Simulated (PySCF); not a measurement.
# HF/3-21G run of SiH3Cl (SMILES [SiH3]Cl)

What is the energy change on altering one bond length of SiH3Cl at HF/3-21G? 

The calculation is run with PySCF 2.14.0.

3 further runs of the same task are left out: 3 set aside as unsound or not needed. Runs told in other sessions of the task aren't counted.

**The experiment to reproduce.**

From NIST CCCBDB, for the gas: dipole moment 1.31 D.

The runs below are set against these values where they give the same quantity.

## 1. The system as given

The species is SiH3Cl (5 atoms), meant as a singlet with charge 0. As SMILES, `[SiH3]Cl`. The coordinates come from a PBE0-D4/def2-TZVP relaxation.

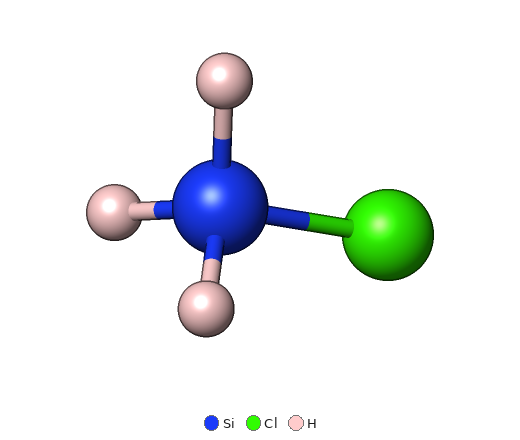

Viewed from a chosen angle; silicon blue, chlorine green, hydrogen pink.

## 2. A single-point energy at HF/3-21G

calc.py reads:

```python
from pyscf import gto, scf

system = gto.M(
    atom='''
Si  -0.112000   0.018600  -0.030900
Cl   1.838300  -0.513500   0.329900
H   -0.950900  -0.488300   1.079100
H   -0.534700  -0.585700  -1.314900
H   -0.190800   1.495400  -0.104700
''',
    verbose=3,
    basis='3-21g',
    max_memory=1860,
)

myscf = scf.RHF(system)
myscf.conv_tol = 1e-10
myscf.kernel()
if not myscf.converged:
    myscf = myscf.newton().run(myscf.mo_coeff, myscf.mo_occ)

energy = myscf.e_tot
print('Final energy', energy)
```

Started as:

```sh
$ OMP_NUM_THREADS=1 python calc.py
```

What it wrote:

```text
converged SCF energy = -746.452209301735
Final energy -746.4522093017353
```

It took 0.5 s on 1 thread of Arm Neoverse V2, shared host; peak memory 0.1 GiB.

## 3. The distorted shape

run.py reads:

```python
from pyscf import gto, scf

mol = gto.Mole()
mol.atom = [
    ('Si', (-0.017442, -1.753530, 0.057658)),
    ('Cl', (1.932858, -2.285630, 0.418458)),
    ('H', (-0.856342, -2.260430, 1.167658)),
    ('H', (-0.440142, -2.357830, -1.226342)),
    ('H', (-0.190800, 1.495400, -0.104700)),
]
mol.charge = 0
mol.verbose = 3
mol.basis = '3-21g'
mol.max_memory = 1860
mol.spin = 0
mol.build()

mf = scf.RHF(mol)
mf.conv_tol = 1e-10
mf.kernel()
if not mf.converged:
    mf = mf.newton().run(mf.mo_coeff, mf.mo_occ)

etot = mf.e_tot
print(f'total energy: {etot:.8f} hartree')
```

Started as:

```sh
$ OMP_NUM_THREADS=1 python run.py
```

What it wrote:

```text
converged SCF energy = -746.252652884735
total energy: -746.25265288 hartree
```

Wall time 0.5 s (1 thread of Arm Neoverse V2, shared host); peak memory 0.1 GiB.

## 4. Outcome

At HF/3-21G:

| quantity | value |
| --- | --- |
| first shape: total energy | -746.45221 Eh |
| first shape: dipole moment | 2.78 D |
| first shape: HOMO energy | -12.30 eV |
| first shape: LUMO energy | 3.00 eV |
| first shape: HOMO–LUMO gap | 15.30 eV |
| distorted shape: total energy | -746.25265 Eh |
| distorted shape: dipole moment | 2.53 D |
| distorted shape: HOMO energy | -8.35 eV |
| distorted shape: LUMO energy | -1.35 eV |
| distorted shape: HOMO–LUMO gap | 7.00 eV |
| energy change with the Si1–H5 bond stretched from 1.481 to 3.258 Å | 5.430 eV |

One bond (distorted shape) is far stretched, which a spin-restricted single reference describes badly; a broken-symmetry solution may lie lower. With the Si1–H5 bond stretched from 1.481 to 3.258 Å the energy rises by 5.43 eV (125 kcal/mol). The first shape isn't relaxed at this level, so the change isn't measured from a minimum. A restricted reference can't describe the breaking bond well at this length. The measured dipole moment is 1.31 D (NIST CCCBDB); the computed value is 1.47 D (112 %) too high. Mulliken charges (distorted shape) run from -0.43 on Cl2 to +0.77 on Si1.
